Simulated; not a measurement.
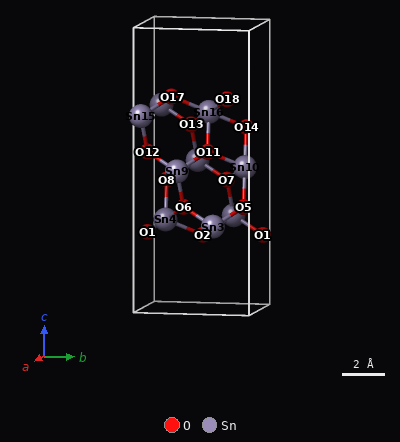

*The input geometry (ball-and-stick view of the cell of the calculation, with the vacuum cut short, seen slightly off an axis; atoms are numbered from 1 in the order of the input).*

Near neighbours in the crystal (not all of them lie inside the picture): O has 2 Sn at 2.07 Å; Sn has 5 O at 2.07 Å; O has 3 Sn at 2.07 Å; Sn has 6 O at 2.07 Å.

# Single-point calculation of SnO2

- system: SnO2 (slab, 18 atoms in the cell)
- method: DFT PBEsol, scalar-relativistic, plane waves, PAW, no spin polarisation

The structure derives from an entry of the Crystallography Open Database. Figures and captions count atoms from 1; the log counts them from 0 in places.

Input:
```yaml
crystal:
  lattice:
    - [4.7689900187, 0.0, 0.0]
    - [0.0, 5.7498370083, 0.0]
    - [0.0, 0.0, 21.9601762788]
  atoms:
    - { symbol: O, position: [0.1937236165, 0.9772305516, 0.3415273131] }
    - { symbol: O, position: [0.3062763835, 0.4772305516, 0.3415273131] }
    - { symbol: Sn, position: [0.0, 0.6879260562, 0.378683647] }
    - { symbol: Sn, position: [0.5, 0.1879260562, 0.378683647] }
    - { symbol: O, position: [0.6937236165, 0.8986215608, 0.4158399808] }
    - { symbol: O, position: [0.8062763835, 0.3986215608, 0.4158399808] }
    - { symbol: O, position: [0.1937236165, 0.6651566077, 0.4628436661] }
    - { symbol: O, position: [0.3062763835, 0.1651566077, 0.4628436661] }
    - { symbol: Sn, position: [0.0, 0.3758521123, 0.5] }
    - { symbol: Sn, position: [0.5, 0.8758521123, 0.5] }
    - { symbol: O, position: [0.6937236165, 0.5865476169, 0.5371563339] }
    - { symbol: O, position: [0.8062763835, 0.0865476169, 0.5371563339] }
    - { symbol: O, position: [0.1937236165, 0.3530826639, 0.5841600192] }
    - { symbol: O, position: [0.3062763835, 0.8530826639, 0.5841600192] }
    - { symbol: Sn, position: [0.0, 0.0637781685, 0.621316353] }
    - { symbol: Sn, position: [0.5, 0.5637781685, 0.621316353] }
    - { symbol: O, position: [0.6937236165, 0.2744736731, 0.6584726869] }
    - { symbol: O, position: [0.8062763835, 0.7744736731, 0.6584726869] }
basis:
  ecutwfc: 420
kpoints:
  mp_grid: { grid: [6, 5, 1] }
hamiltonian:
  xc: pbesol
scf:
  occupations: { method: gaussian, width: 0.05 }
output:
  forces: true
  stress: true
  eigenvalues: true
efield:
  axis: 3
  dipole_correction: true
```

Machine: 2 threads of Intel Xeon @ 2.70GHz, 189 GiB of memory available, shared host.

Launch command:
```bash
dft run input.yaml --threads 2 --pin off --max-ram 5120MiB --backend cpu --events-out ev --progress --plain --runs-dir out
```

Output:
```
Engine: dft, x86_64-unknown-linux-gnu
Pseudopotentials: kind: paw
Pseudopotential: O, paw, valence charge 6, recommended cutoff 420 eV (normal), O.paw
Pseudopotential: Sn, paw, valence charge 14, recommended cutoff 420 eV (normal), Sn.paw
Functional definition: PBEsol
  exchange = pbesol_x
  correlation = pbesol_c
Crystal: 18 atoms, lattice volume = 602.168 Å³
Basis set: ecut = 420 eV, 11773 PW (Γ), exchange–correlation on 64×80×300 points (8 copies of the dense FFT grid, shifted against one another)
Bands: 96, of which v1, the nominal top of the filled ones, is band 78 counted from 1 (77 counted from 0)
Symmetry: 2 space group operations
k-points: 12 of 30 (time reversal used)
Non-local potential: O, projectors of the file, l = 0: 2, l = 1: 2, l = 2: 1
Non-local potential: Sn, projectors of the file, l = 0: 2, l = 1: 2, l = 2: 2, l = 3: 2
PAW form: soft (Blöchl's): semilocal exchange-correlation on the pseudo side does not see the compensation charge
PAW frozen core: O, regenerated for the run's functional, and the local potential with it (the file was generated under x = pbe(κ = 0.804, μ = 0.2195149727645171), c = pbe(β = 0.06672455060314922))
PAW frozen core: Sn, regenerated for the run's functional, and the local potential with it (the file was generated under x = pbe(κ = 0.804, μ = 0.2195149727645171), c = pbe(β = 0.06672455060314922))
PAW one-centre angular grid: O, 110 points (default); XC on 64 Gauss nodes
PAW one-centre angular grid: Sn, 590 points (default); XC on 64 Gauss nodes
Initial density: superposition of atomic densities (neutral atoms: chi_scale 0, normalization atom), corrected by the library's trained network
Initial wavefunctions: pseudopotential atomic-orbital guess
Functional: x = pbesol(κ = 0.804, μ = 0.12345679012345678), c = pbesol(β = 0.046)
SCF iter   1: F=—  HF=-42422.688289 eV  |F-HF|=—  |Δ(HF+E_count)|=         —  Δρ=1.01e-2  dr2=4.82e-1  ethr=1.77e-3  p=-0.000 e·Å  D=-4.51e-12 V/Å  ΔV_dip=0.00 eV  dr2_dipole=4.62e-9  V_vac-E_F(+/−)=6.54/6.54 eV  ⟨swp⟩=7.3  Hψ=5157  notcnv=0  defer=81
efield: sawtooth ramp at fractional position 0.9500 (placed from the atoms, in the widest stretch of the axis that holds none; the zero of the levels goes with the place), width 0.1000; the density the first Hamiltonian is built on has a dipole p = -0.000 e·Å; the dipole correction subtracts the counter field D = -4.51e-12 V/Å, which shifts the + side's vacuum level by +0.00 eV against the − side's; the planar-averaged density in the ramp window peaks in size at 2.2e-5 e/Å³
preconditioner: auto → Resta (q_TF=auto, 2.178 Å⁻¹)  ε∞=2.1  [insulator: Δε(μ)=0.305 eV  Ē_g=17.882 eV  σ=0.050 eV  W_gap=1.00  n_scr=102 (ndim 8)  ℏωp=18.9 eV  f_vac=0.584  D(μ)=0.00/eV (n_scr^D=0)  ε∞_Penn≈2.1  vacuum switching on, ρ_ref=2.3e-2 e/Å³]
SCF iter   2: F=—  HF=-42422.583794 eV  |F-HF|=—  |Δ(HF+E_count)|=   1.04e-1  Δρ=3.83e-3  dr2=7.50e-2  ethr=3.09e-4  p=0.000 e·Å  D=1.41e-5 V/Å  ΔV_dip=-0.00 eV  dr2_dipole=1.98e-8  V_vac-E_F(+/−)=6.78/6.78 eV  ⟨swp⟩=2.8  Hψ=1895  notcnv=0  defer=152
SCF iter   3: F=—  HF=-42422.566701 eV  |F-HF|=—  |Δ(HF+E_count)|=   1.71e-2  Δρ=1.37e-3  dr2=9.70e-3  ethr=4.81e-5  p=-0.000 e·Å  D=-5.07e-6 V/Å  ΔV_dip=0.00 eV  dr2_dipole=7.13e-9  V_vac-E_F(+/−)=6.68/6.68 eV  ⟨swp⟩=2.0  Hψ=1546  notcnv=0  defer=152
SCF iter   4: F=—  HF=-42422.565977 eV  |F-HF|=—  |Δ(HF+E_count)|=   7.24e-4  Δρ=7.60e-4  dr2=3.95e-3  ethr=6.22e-6  p=0.000 e·Å  D=8.49e-6 V/Å  ΔV_dip=-0.00 eV  dr2_dipole=9.82e-9  V_vac-E_F(+/−)=6.70/6.70 eV  ⟨swp⟩=2.2  Hψ=1647  notcnv=0  defer=152
SCF iter   5: F=—  HF=-42422.565638 eV  |F-HF|=—  |Δ(HF+E_count)|=   3.40e-4  Δρ=2.26e-4  dr2=2.76e-4  ethr=2.53e-6  p=-0.000 e·Å  D=-2.09e-6 V/Å  ΔV_dip=0.00 eV  dr2_dipole=7.37e-10  V_vac-E_F(+/−)=6.69/6.69 eV  ⟨swp⟩=2.0  Hψ=1251  notcnv=0  defer=152
SCF iter   6: F=—  HF=-42422.565732 eV  |F-HF|=—  |Δ(HF+E_count)|=   9.46e-5  Δρ=5.25e-5  dr2=1.68e-5  ethr=1.77e-7  p=0.000 e·Å  D=1.98e-5 V/Å  ΔV_dip=-0.00 eV  dr2_dipole=5.89e-8  V_vac-E_F(+/−)=6.68/6.69 eV  ⟨swp⟩=2.0  Hψ=1459  notcnv=0  defer=152
SCF iter   7: F=—  HF=-42422.565737 eV  |F-HF|=—  |Δ(HF+E_count)|=   5.14e-6  Δρ=2.21e-5  dr2=2.92e-6  ethr=1.08e-8  p=-0.000 e·Å  D=-2.76e-5 V/Å  ΔV_dip=0.00 eV  dr2_dipole=1.25e-7  V_vac-E_F(+/−)=6.68/6.68 eV  ⟨swp⟩=3.0  Hψ=2318  notcnv=0  defer=152
SCF iter   8: F=—  HF=-42422.565738 eV  |F-HF|=—  |Δ(HF+E_count)|=   3.68e-7  Δρ=1.78e-5  dr2=2.34e-6  ethr=1.87e-9  p=0.000 e·Å  D=4.26e-5 V/Å  ΔV_dip=-0.00 eV  dr2_dipole=2.97e-7  V_vac-E_F(+/−)=6.68/6.68 eV  ⟨swp⟩=2.9  Hψ=2154  notcnv=0  defer=152
SCF iter   9: F=—  HF=-42422.565738 eV  |F-HF|=—  |Δ(HF+E_count)|=   5.92e-8  Δρ=1.05e-5  dr2=6.36e-7  ethr=1.50e-9  p=-0.000 e·Å  D=-1.20e-5 V/Å  ΔV_dip=0.00 eV  dr2_dipole=2.25e-8  V_vac-E_F(+/−)=6.68/6.68 eV  ⟨swp⟩=2.0  Hψ=1311  notcnv=0  defer=152
SCF iter  10: F=-42422.565738 eV  HF=-42422.565738 eV  |F-HF|=2.67e-8  |Δ(HF+E_count)|=   7.37e-8  Δρ=2.46e-6  dr2=2.81e-8  ethr=6.41e-11  p=0.000 e·Å  D=1.10e-7 V/Å  ΔV_dip=-0.00 eV  dr2_dipole=9.64e-12  V_vac-E_F(+/−)=6.68/6.68 eV  ⟨swp⟩=18.3  Hψ=6886  notcnv=0
SCF 1 converged in 10 iterations: F = -42422.565738 eV  dr2 = 2.81e-8
  greatest PAW one-centre occupation: 0.996 electrons in one spin orbital (limit 2), on the Sn atom at site 8 (counted from 0), in its partial waves of l = 2
```

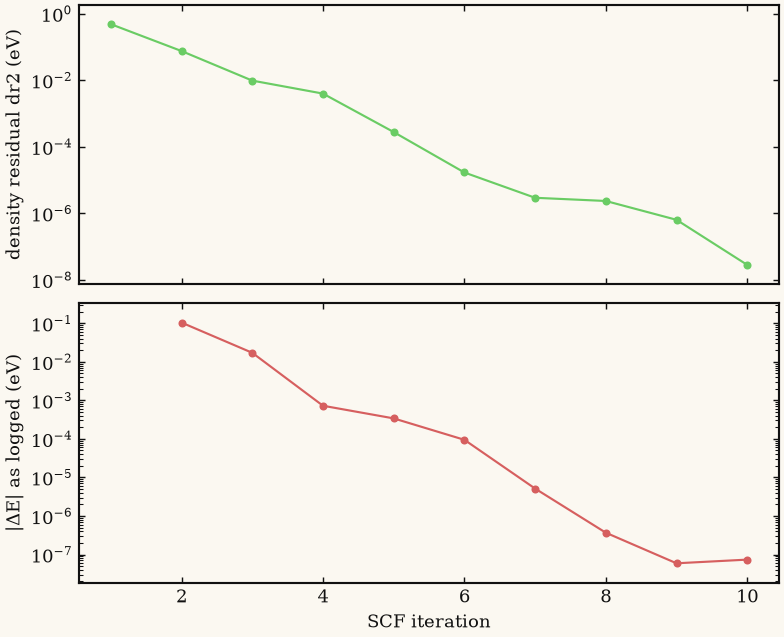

*Convergence of the self-consistent field: density residual dr2 and size of the energy change against the SCF iteration.*

The residual falls at every step.

```
SCF converged after 10 iterations
Free energy (F): -42422.565738 eV
Harris-Foulkes:  -42422.565738 eV  (|F-HF|=2.67e-8)
Internal energy: -42422.565738 eV  (E = F + TS)
E sigma→0 (E₀):  -42422.565738 eV
Entropy (-TS):   -0.000000 eV (-0.000 meV/atom)
Fermi energy:    -0.709285 eV
Dipole field:    D = -0.000002 V/Å  (p = -0.000008 e·Å, saw-weighted, corrected)
Work function:   Φ+ = 6.6837 eV   Φ− = 6.6837 eV
Levels:          The Fermi level and band energies are counted from a zero that moves with the ramp; work functions are not
--- Per-component energies (eV) ---
  E_band       = -1994.165388
  E_kinetic    = 3215.453559
  E_local      = -129737.444690  (includes V_loc(G=0)·N_el)
  E_nonlocal   = 413.897603
  E_hartree    = 64218.281055
  E_xc         = -3125.420616
  E_vxc        = -1676.431266  (∫ρ·V_xc dr)
  E_paw        = -26276.453777  (= ΣΔE_a)
  E_vpaw       = -2646.224964  (= ΣTr[D̂ρ^β])
  E_aug_tail   = 0.029308  (compensation charges beyond the density's cutoff)
  E_efield     = 0.000000  (sawtooth field / dipole correction)
  E_vefield    = 0.000000  (∫n·V_field dr)
  E_ewald      = 48866.959327
  E_core_change = 2.132493  (= ΣΔE_core)
  E_smearing   = -0.000000  (= −TS)
  E_closure    = 0.000000  (closes the sum)
  Σ components = -42422.565738   (vs F -42422.565738, Δ=0.00e0)
--- Forces (eV/Å), atoms counted from 1 ---
  atom   1  O     -0.43836631    -0.41166149     0.09978938
  atom   2  O      0.43836631    -0.41166149     0.09978938
  atom   3  Sn     2.66196462     0.62725182     0.04319636
  atom   4  Sn    -2.66196462     0.62725182     0.04319636
  atom   5  O      0.38442551    -0.11324212    -0.70437326
  atom   6  O     -0.38442551    -0.11324212    -0.70437326
  atom   7  O     -0.12875720    -0.08308034     0.39131296
  atom   8  O      0.12875720    -0.08308034     0.39131296
  atom   9  Sn    -0.00000014     0.00000011    -0.00000426
  atom  10  Sn     0.00000014     0.00000011    -0.00000426
  atom  11  O     -0.12875824     0.08308012    -0.39130883
  atom  12  O      0.12875824     0.08308012    -0.39130883
  atom  13  O      0.38442665     0.11324147     0.70437839
  atom  14  O     -0.38442665     0.11324147     0.70437839
  atom  15  Sn    -2.66196812    -0.62725254    -0.04319849
  atom  16  Sn     2.66196812    -0.62725254    -0.04319849
  atom  17  O     -0.43836410     0.41166379    -0.09979484
  atom  18  O      0.43836410     0.41166379    -0.09979484
  max |Σ_I F_I| component: 5.17e-6 eV/Å
--- Stress (GPa, compression-positive) ---
       -3.421984      -0.000000      -0.000000
       -0.000000      -3.499224       0.040831
       -0.000000       0.040831       0.553416
  P = ⅓ Tr σ = -2.1226 GPa (-21.226 kbar)
--- Band table (eV; the first three rows and the last of 12) ---
  k-point 0: bands = ["-22.2724", "-22.2381", "-22.2018", "-22.0318", "-21.8898", "-21.6546", "-21.6062", "-21.5164", "-21.5119", "-21.4851", "-21.4238", "-21.4087", "-21.3824", "-21.3797", "-21.3436", "-21.3333", "-21.3292", "-21.3193", "-21.3066", "-21.2991", "-21.2679", "-21.2447", "-21.2373", "-21.2250", "-21.2099", "-21.1830", "-21.1771", "-21.1579", "-21.1424", "-21.1352", "-19.9679", "-19.3627", "-18.3691", "-18.0771", "-17.9355", "-17.9176", "-17.2006", "-16.9974", "-16.9473", "-16.6620", "-15.7723", "-15.7404", "-9.3632", "-8.7798", "-8.2778", "-7.6193", "-6.5279", "-6.3448", "-5.9871", "-5.5757", "-5.4639", "-5.4296", "-5.1401", "-5.0049", "-4.8727", "-4.6434", "-4.2549", "-4.0941", "-3.6113", "-3.3011", "-3.2940", "-3.1498", "-2.7836", "-2.5352", "-2.5033", "-2.3793", "-2.3344", "-2.2878", "-2.1601", "-2.0749", "-1.7130", "-1.7066", "-1.7009", "-1.6799", "-1.3009", "-1.2672", "-0.8771", "-0.8639", "-0.5564", "0.0245", "2.8151", "2.9193", "3.0177", "4.7804", "4.9791", "5.2173", "5.4916", "5.5253", "6.0008", "6.1999", "6.2070", "6.3869", "6.5952", "7.0680", "7.3302", "7.4069"]
  k-point 1: bands = ["-22.2365", "-22.2149", "-22.1654", "-21.9837", "-21.8918", "-21.7020", "-21.6388", "-21.5173", "-21.5114", "-21.4804", "-21.4719", "-21.4215", "-21.4187", "-21.3770", "-21.3614", "-21.3463", "-21.3271", "-21.3218", "-21.3202", "-21.3087", "-21.2643", "-21.2459", "-21.2364", "-21.2290", "-21.2104", "-21.1873", "-21.1737", "-21.1575", "-21.1461", "-21.1391", "-19.8661", "-19.2311", "-18.6767", "-18.2887", "-17.7794", "-17.6034", "-17.1459", "-16.9419", "-16.8561", "-16.7669", "-15.9087", "-15.8805", "-9.3075", "-8.6226", "-7.9417", "-7.9348", "-6.5889", "-6.3184", "-6.0829", "-5.3980", "-5.2996", "-5.2694", "-5.1144", "-4.9847", "-4.8637", "-4.6025", "-4.0965", "-4.0409", "-3.7368", "-3.4146", "-3.3730", "-3.2069", "-3.0742", "-2.7936", "-2.7133", "-2.5954", "-2.4473", "-2.2793", "-2.2645", "-2.0417", "-1.7975", "-1.6719", "-1.6543", "-1.6119", "-1.3135", "-1.3016", "-0.9859", "-0.9097", "-0.1267", "0.3513", "2.6294", "2.6470", "3.0143", "4.4421", "5.1341", "5.4470", "5.6663", "5.6927", "6.0808", "6.2513", "6.5233", "6.5985", "6.8511", "7.1814", "7.3298", "7.8223"]
  k-point 2: bands = ["-22.1668", "-22.1667", "-22.0689", "-21.9477", "-21.8485", "-21.7499", "-21.7072", "-21.6552", "-21.5666", "-21.5531", "-21.4506", "-21.4413", "-21.4093", "-21.3935", "-21.3698", "-21.3601", "-21.3241", "-21.3238", "-21.3215", "-21.3180", "-21.2549", "-21.2466", "-21.2368", "-21.2367", "-21.2073", "-21.1975", "-21.1651", "-21.1547", "-21.1546", "-21.1475", "-19.5848", "-19.1665", "-18.9227", "-18.5751", "-17.4397", "-17.3146", "-17.1654", "-17.0550", "-16.6544", "-16.5973", "-16.2463", "-16.2284", "-9.0369", "-8.5252", "-8.1381", "-7.4077", "-7.1415", "-6.1512", "-5.9436", "-5.6157", "-5.3093", "-5.0832", "-4.9592", "-4.4337", "-4.3908", "-4.2504", "-4.1535", "-3.9650", "-3.9340", "-3.6756", "-3.6381", "-3.5639", "-3.4330", "-3.1023", "-3.0638", "-2.8962", "-2.7207", "-2.5483", "-2.1862", "-2.1439", "-1.7110", "-1.6342", "-1.5351", "-1.5216", "-1.3334", "-1.2944", "-1.1906", "-1.1261", "0.8428", "1.0614", "1.8287", "1.9077", "3.4566", "3.9488", "5.5317", "5.7458", "5.8545", "6.0114", "6.2137", "6.4862", "6.8373", "7.0980", "7.1494", "7.4090", "7.4324", "7.5580"]
  k-point 11: bands = ["-22.2173", "-22.2173", "-22.0283", "-22.0283", "-21.9402", "-21.9402", "-21.5931", "-21.5931", "-21.4948", "-21.4948", "-21.4511", "-21.4511", "-21.4000", "-21.4000", "-21.3660", "-21.3660", "-21.3228", "-21.3228", "-21.3142", "-21.3142", "-21.2529", "-21.2529", "-21.2308", "-21.2308", "-21.1964", "-21.1964", "-21.1584", "-21.1584", "-21.1470", "-21.1470", "-18.8465", "-18.8465", "-18.5870", "-18.5870", "-18.0079", "-18.0079", "-17.2621", "-17.2621", "-16.5655", "-16.5655", "-16.3225", "-16.3225", "-8.2604", "-8.2604", "-7.6401", "-7.6401", "-7.1068", "-7.1068", "-6.1716", "-6.1716", "-5.3055", "-5.3054", "-4.9500", "-4.9500", "-4.7820", "-4.7820", "-4.3353", "-4.3353", "-3.7011", "-3.7011", "-3.3309", "-3.3309", "-2.7838", "-2.7838", "-2.6065", "-2.6065", "-2.4405", "-2.4405", "-2.2662", "-2.2662", "-1.5970", "-1.5970", "-1.4911", "-1.4911", "-1.2819", "-1.2819", "-1.2264", "-1.2264", "1.7801", "1.7801", "2.1056", "2.1056", "3.7958", "3.7958", "5.4601", "5.4601", "5.9376", "5.9376", "6.5478", "6.5478", "7.1200", "7.1200", "7.3858", "7.3858", "8.0482", "8.0482"]
```

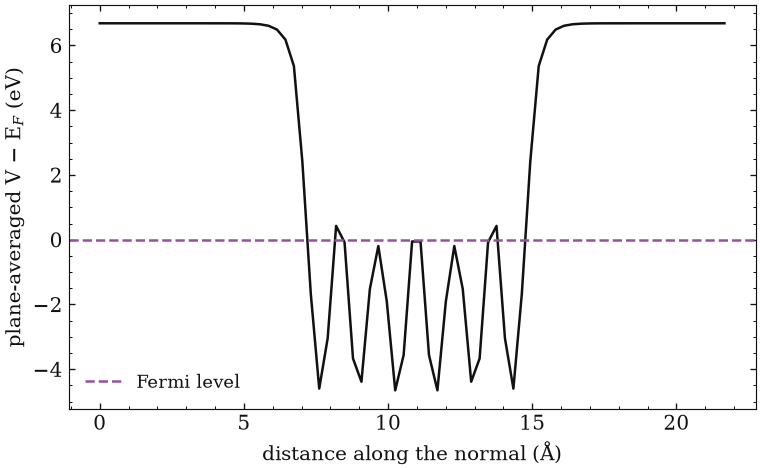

*Plane average of the electrostatic potential energy of an electron across the cell, from the Fermi level.*

The vacuum level lies 6.68 eV above the Fermi level.

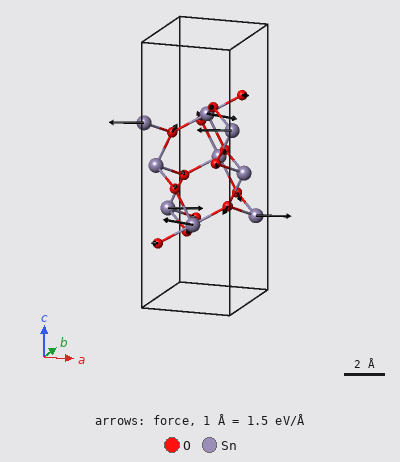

*Forces on the atoms as black arrows (ball-and-stick view of the cell of the calculation, with the vacuum cut short, seen slightly off an axis).*

The largest act on Sn3, Sn4, Sn15, Sn16 (2.74 eV/Å). Atoms are counted from 1 in the order of the input and aren't labelled in the picture. The geometry is not a stationary point of this energy.

Key numbers:

```json
{"quantity": "outcome", "value": "converged"}
{"quantity": "electrons treated", "value": "156"}
{"quantity": "free energy", "value": "−42422.5657 eV"}
{"quantity": "work function, top face", "value": "6.68 eV"}
{"quantity": "work function, bottom face", "value": "6.68 eV"}
{"quantity": "Fermi energy", "value": "−0.709 eV"}
{"quantity": "gap on the k-point mesh", "value": "0.31 eV"}
{"quantity": "work function (upper face)", "value": "6.68 eV"}
{"quantity": "largest force (length of the vector)", "value": "2.735 eV/Å"}
{"quantity": "wall time", "value": "64 s (CPU time 2.1 min)"}
{"quantity": "peak memory", "value": "1.2 GiB"}
```
